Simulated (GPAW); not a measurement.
# FeAs2 (Lollingite): changed settings of a GW run in GPAW

Aim: change inputs of a GW run on FeAs2 (Lollingite) and see what moves.

Calculated with GPAW 26.7.0; LDA and many-body steps on it, plane waves.

**1. Starting point**

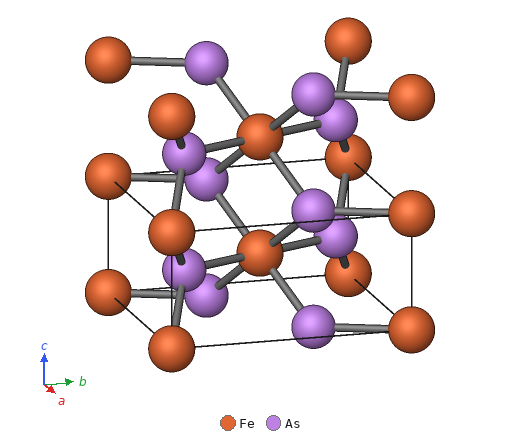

Start, viewed slightly off an axis; iron orange, arsenic purple. 1×1×2 cells are drawn. Some periodic images of atoms are drawn too.

Structure file:

```cif
data_structure
_symmetry_space_group_name_H-M 'P 1'
_symmetry_Int_Tables_number 1
_cell_length_a 5.3012
_cell_length_b 5.9858
_cell_length_c 2.8822
_cell_angle_alpha 90.000
_cell_angle_beta 90.000
_cell_angle_gamma 90.000
_cell_volume 91.46
loop_
_atom_site_label
_atom_site_type_symbol
_atom_site_fract_x
_atom_site_fract_y
_atom_site_fract_z
_atom_site_occupancy
Fe1 Fe 0.00000 0.00000 0.00000 1
Fe2 Fe 0.50000 0.50000 0.50000 1
As3 As 0.17630 0.36240 0.00000 1
As4 As 0.82370 0.63760 0.00000 1
As5 As 0.67630 0.13760 0.50000 1
As6 As 0.32370 0.86240 0.50000 1
```

The cell and positions come from the Crystallography Open Database and are kept as given unless a step says otherwise.

**2. Base**

This step: GPAW 26.7.0; G0W0 on LDA, plane waves, PAW.

Now the one-shot GW correction: screening in the RPA, then the self-energy of the levels asked for.

run.py

```python
import json
import numpy as np
from gpaw.mpi import world
from gpaw.response.g0w0 import G0W0

gw = G0W0('full.gpw',
    filename='gw',
    kpts=[0, 2, 6, 9],
    bands=(16, 20),
    ecut=39,
    nbands=50,
    integrate_gamma='WS',
    ppa=True)
gw.calculate()
res = {mode: {k: v for k, v in r.items() if k != 'sigma_eskwn'}
       for mode, r in gw.all_results.items()}

if world.rank == 0:
    with open('result.json', 'w') as f:
        json.dump(res, f, default=lambda x: x.tolist())
```

Command:

```console
$ mpirun -n 4 gpaw python run.py
```

Numbers of over 12 decimals in the logs are rounded to 6 here.

The log of the run:

```text
Using integrator: PointIntegrator
FrequencyGridDescriptor(from 0.000+0.000j to 0.000+27.211j eV, 2 points)
Nonperiodic BCs:  [False False False]
Using integrator: PointIntegrator
FrequencyGridDescriptor(from 0.000+0.000j to 0.000+27.211j eV, 2 points)
Nonperiodic BCs:  [False False False]
  ___  _ _ _
 |   || | | |
 | | || | | |
 |__ ||_____|
 |___|

BZ k-points: Symmetries present (total): 4

  [... matrices ...]
96 k-points: 4 x 4 x 6 Monkhorst-Pack grid + [1/8,1/8,1/12]
40 k-points in the irreducible part of the Brillouin zone
       k-points in crystal coordinates                weights
   0:     0.00000000    0.00000000    0.00000000          1/96
   1:     0.00000000    0.00000000    0.16666667          2/96
   2:     0.00000000    0.00000000    0.33333333          2/96
   3:     0.00000000    0.00000000    0.50000000          1/96
   4:     0.00000000    0.25000000    0.00000000          2/96
   5:     0.00000000    0.25000000    0.16666667          4/96
   6:     0.00000000    0.25000000    0.33333333          4/96
   7:     0.00000000    0.25000000    0.50000000          2/96
   8:     0.00000000    0.50000000    0.00000000          1/96
   9:     0.00000000    0.50000000    0.16666667          2/96
          ...
  39:     0.50000000    0.50000000    0.50000000          1/96

Distributing spins, k-points and bands (1 x 4 x 4) over 4 processes
Number of blocks: 1

Quasi particle states:
k-points (IBZ indices): [0, 2, 6, 9]
Band range: (16, 20)
  [... matrices ...]
Computational parameters:
Plane wave cut-off: 39 eV
Number of bands: 50
Coulomb cutoff: None
Broadening: 0.1 eV

fxc modes: GW
Kernel: RPA
Using Godby-Needs plasmon-pole approximation:
  Fitting energy: i*E0, E0 = 1.000 Hartree
Summing all q:

Calculating screened Coulomb potential
No Coulomb truncation
FrequencyGridDescriptor(from 0.000+0.000j to 0.000+27.211j eV, 2 points)
Removing empty qpoint cache files...

Calculating chi0 body with:
    Ground state adapter containing:
    Number of spins: 1
    Number of kpoints: 96
    Number of irreducible kpoints: 40
    Number of completely occupied states: 18
    Number of partially occupied states: 18
    Occupied states memory: 5.191040 M / cpu

    Linear response parametrization:
    q_c: [0.0, 0.0, 1.3877787807814457e-17]
    Number of frequency points: 2
    Planewave cutoff: 39.0
    Number of bands: 50
    Number of planewaves: 49
    Broadening (eta): 1e-06
    comm.size: 4
    kncomm.size: 4
    blockcomm.size: 1

    Memory estimate of potentially large arrays:
        chi0_wGG: 0.073273 M / cpu
Integrating chi0 body.

Symmetries of q_c:
    Direct symmetries (Uq -> q): 4
    Indirect symmetries (TUq -> q): 0
In total 4 allowed symmetries.

  [... matrices ...]
40 groups of equivalent kpoints. 58.333333% reduction.

Integral kind: response function
Integrating chi0 head and wings.

Symmetries of q_c:
    Direct symmetries (Uq -> q): 4
    Indirect symmetries (TUq -> q): 0
In total 4 allowed symmetries.

  [... matrices ...]
40 groups of equivalent kpoints. 58.333333% reduction.

Integral kind: response function wings

Calculating chi0 body with:
    Ground state adapter containing:
    Number of spins: 1
    Number of kpoints: 96
    Number of irreducible kpoints: 40
    Number of completely occupied states: 18
    Number of partially occupied states: 18
    Occupied states memory: 5.191040 M / cpu

[... the further q-points ...]

Results:
f:      Occupation numbers
eps:     KS-eigenvalues [eV]
vxc:     KS vxc [eV]
exx:     Exact exchange [eV]
sigma:   Self-energies [eV]
dsigma:  Self-energy derivatives
Z:       Renormalization factors
qp:      QP-energies [eV]

k-point 0 (0): (0.000, 0.000, 0.000)                GW
band       f     eps     vxc     exx   sigma  dsigma       Z      qp
                                                                   GW
  16   1.000   8.473 -30.248 -34.981   6.087  -0.460   0.685   9.400
  17   1.000   8.558 -30.556 -35.289   6.092  -0.462   0.684   9.487
  18   0.000  10.237 -30.031 -26.164  -1.689  -0.395   0.717  11.798
  19   0.000  11.101 -15.395 -11.028  -2.507  -0.247   0.802  12.593

k-point 1 (2): (0.000, 0.000, 0.333)                GW
band       f     eps     vxc     exx   sigma  dsigma       Z      qp
                                                                   GW
  16   1.000   7.975 -28.373 -32.809   5.854  -0.452   0.689   8.952
  17   1.000   8.299 -28.856 -30.738   3.722  -0.427   0.701   9.588
[...]
k-point 2 (6): (0.000, 0.250, 0.333)                GW
band       f     eps     vxc     exx   sigma  dsigma       Z      qp
                                                                   GW
[...]
k-point 3 (9): (0.000, 0.500, 0.167)                GW
band       f     eps     vxc     exx   sigma  dsigma       Z      qp
                                                                   GW
[...]
17   1.000   8.628 -26.784 -30.013   4.627  -0.401   0.714   9.626
  18   0.000   9.959 -23.405 -19.983  -1.602  -0.338   0.747  11.319
  19   0.000   9.959 -23.405 -19.983  -1.602  -0.338   0.747  11.319
```

Elapsed: 2.5 min, on 4 MPI ranks of Arm Neoverse V2, shared host; peak memory 2.4 GiB.

This step gave:

```
G0W0 gap on the mesh                         : 0.7662 eV
least direct G0W0 gap on the computed points : 0.8042 eV
Z at the valence top                         : 0.7139
Z at the conduction bottom                   : 0.6996
starting gap on the mesh                     : 0.2474 eV
k of the valence top                         : 0, 0.5, 0.1667
k of the conduction bottom                   : 0, 0, 0.3333
```

The gap on the mesh goes from 0.25 eV to 0.77 eV, a correction of +0.52 eV.

**3. Low response cutoff**

Changes to run.py since step 2:

```diff
@@ -9,4 +9,4 @@
     bands=(16, 20),
-    ecut=39,
-    nbands=50,
+    ecut=10,
+    nbands=77,
     integrate_gamma='WS',
```

Command:

```console
$ mpirun -n 4 gpaw python run.py
```

The log of the run:

```text
Using integrator: PointIntegrator
FrequencyGridDescriptor(from 0.000+0.000j to 0.000+27.211j eV, 2 points)
Nonperiodic BCs:  [False False False]
Using integrator: PointIntegrator
FrequencyGridDescriptor(from 0.000+0.000j to 0.000+27.211j eV, 2 points)
Nonperiodic BCs:  [False False False]
  ___  _ _ _
 |   || | | |
 | | || | | |
 |__ ||_____|
 |___|

BZ k-points: Symmetries present (total): 4

  [... matrices ...]
96 k-points: 4 x 4 x 6 Monkhorst-Pack grid + [1/8,1/8,1/12]
40 k-points in the irreducible part of the Brillouin zone
       k-points in crystal coordinates                weights
   0:     0.00000000    0.00000000    0.00000000          1/96
   1:     0.00000000    0.00000000    0.16666667          2/96
   2:     0.00000000    0.00000000    0.33333333          2/96
[...]
9:     0.00000000    0.50000000    0.16666667          2/96
          ...
  39:     0.50000000    0.50000000    0.50000000          1/96

Distributing spins, k-points and bands (1 x 4 x 4) over 4 processes
Number of blocks: 1

Quasi particle states:
k-points (IBZ indices): [0, 2, 6, 9]
Band range: (16, 20)
  [... matrices ...]
Computational parameters:
Plane wave cut-off: 10 eV
Number of bands: 77
Coulomb cutoff: None
Broadening: 0.1 eV

fxc modes: GW
Kernel: RPA
Using Godby-Needs plasmon-pole approximation:
  Fitting energy: i*E0, E0 = 1.000 Hartree
Summing all q:

Calculating screened Coulomb potential
No Coulomb truncation
FrequencyGridDescriptor(from 0.000+0.000j to 0.000+27.211j eV, 2 points)
Removing empty qpoint cache files...

Calculating chi0 body with:
    Ground state adapter containing:
    Number of spins: 1
    Number of kpoints: 96
    Number of irreducible kpoints: 40
    Number of completely occupied states: 18
[...]
In total 4 allowed symmetries.

  [... matrices ...]
40 groups of equivalent kpoints. 58.333333% reduction.

Integral kind: response function
Integrating chi0 head and wings.

Symmetries of q_c:
    Direct symmetries (Uq -> q): 4
    Indirect symmetries (TUq -> q): 0
In total 4 allowed symmetries.

  [... matrices ...]
40 groups of equivalent kpoints. 58.333333% reduction.

Integral kind: response function wings

Calculating chi0 body with:
    Ground state adapter containing:
    Number of spins: 1
    Number of kpoints: 96
    Number of irreducible kpoints: 40
    Number of completely occupied states: 18
    Number of partially occupied states: 18
    Occupied states memory: 5.191040 M / cpu

[... the further q-points ...]

Results:
f:      Occupation numbers
eps:     KS-eigenvalues [eV]
vxc:     KS vxc [eV]
exx:     Exact exchange [eV]
sigma:   Self-energies [eV]
dsigma:  Self-energy derivatives
Z:       Renormalization factors
qp:      QP-energies [eV]

k-point 0 (0): (0.000, 0.000, 0.000)                GW
band       f     eps     vxc     exx   sigma  dsigma       Z      qp
                                                                   GW
  16   1.000   8.473 -30.248 -34.981   4.499  -0.298   0.770   8.292
  17   1.000   8.558 -30.556 -35.289   4.470  -0.299   0.770   8.355
  18   0.000  10.237 -30.031 -26.164  -2.160  -0.261   0.793  11.590
[...]
k-point 1 (2): (0.000, 0.000, 0.333)                GW
band       f     eps     vxc     exx   sigma  dsigma       Z      qp
                                                                   GW
[...]
k-point 2 (6): (0.000, 0.250, 0.333)                GW
band       f     eps     vxc     exx   sigma  dsigma       Z      qp
                                                                   GW
[...]
k-point 3 (9): (0.000, 0.500, 0.167)                GW
band       f     eps     vxc     exx   sigma  dsigma       Z      qp
                                                                   GW
[...]
18   0.000   9.959 -23.405 -19.983  -2.149  -0.246   0.802  10.980
  19   0.000   9.959 -23.405 -19.983  -2.149  -0.246   0.802  10.980
```

It took 4.1 min on 4 MPI ranks; peak memory 2.4 GiB.

This step gave:

- G0W0 gap on the mesh: 1.202 eV
- least direct G0W0 gap on the computed points: 1.202 eV
- Z at the valence top: 0.7798
- Z at the conduction bottom: 0.7819
- starting gap on the mesh: 0.2474 eV
- k of the valence top: 0, 0, 0.3333
- k of the conduction bottom: 0, 0, 0.3333

**4. Unknown kernel**

This step: G0W0 with a vertex from the B3LYP kernel on LDA, plane waves, PAW.

Changes to run.py since step 3:

```diff
@@ -9,6 +9,7 @@
     bands=(16, 20),
-    ecut=10,
+    ecut=52,
     nbands=77,
     integrate_gamma='WS',
-    ppa=True)
+    ppa=True,
+    xc='B3LYP')
 gw.calculate()
```

Command:

```console
$ mpirun -n 4 gpaw python run.py
```

The log of the run:

```text
Using integrator: PointIntegrator
FrequencyGridDescriptor(from 0.000+0.000j to 0.000+27.211j eV, 2 points)
Nonperiodic BCs:  [False False False]
Using integrator: PointIntegrator
FrequencyGridDescriptor(from 0.000+0.000j to 0.000+27.211j eV, 2 points)
Nonperiodic BCs:  [False False False]

--- the script ended with ---
AttributeError: 'XCFlags' object has no attribute 'xc'
```

It took 12 s on 4 MPI ranks; peak memory 0.67 GiB.

The run stopped with an error after 12 s.

The program's words: AttributeError: 'XCFlags' object has no attribute 'xc'

The fault put into this input: unknown kernel.

**5. The runs together**

Times are wall times on 4 MPI ranks of Arm Neoverse V2, shared host, good to a factor of about two.

| run | mesh | bands | screening cutoff (eV) | DFT gap (eV) | gap on the mesh (eV) | direct (eV) | time |
| --- | --- | --- | --- | --- | --- | --- | --- |
| base | 4×4×6 | 50 | 39 | 0.247 | 0.766 | 0.804 | 2.5 min |
| low response cutoff | 4×4×6 | 77 | 10 | 0.247 | 1.202 | 1.202 | 4.1 min |

**6. Summary of results**

| Quantity | Value |
| --- | --- |
| base | 0.766 eV |
| low response cutoff | 1.202 eV |
| known limits | not at the basis limit; no spin polarisation; d states lean on the start; no spin-orbit coupling; coarse k mesh |

**Reading.** Low response cutoff: +0.436 eV against base (keys changed: ecut_chi and nbands; the shift is their joint effect). Bands and cutoff are finite, so the gap is not at the basis limit. The miss can reach some tenths of an eV and take either sign; the mesh is an error of its own. These stock PAW sets were not made for GW; the filled d or f shell of As lies in the frozen core, which bears on start and correction. The 4×4×6 mesh is coarse for this cell, which bears on the long-range parts of exchange and screening. The runs have no spin polarisation. For a closed low-spin shell that is the natural state; where a d or f shell is open it is a constraint, and the gap is then not the crystal's own. With d states at the gap, one-shot GW leans hard on its start. The many-body steps are scalar-relativistic: spin-orbit coupling is not in them.

[Paths, hosts, dates, memory and timing lines, banners, echoed tables and standing remarks are left out of the program output.]

[Logs are printed without paths, hosts, clocks, repeated set-up lines and the standing remarks that a program may print on its own settings, such as how far it seeks lower states.]

[Runs of the session that timed out or met a known fault of the program may be left out.]

[Hosts, paths, dates, database ids (printed as entryN), source tags and the programs' standing remarks are cut or masked in the printed files.]
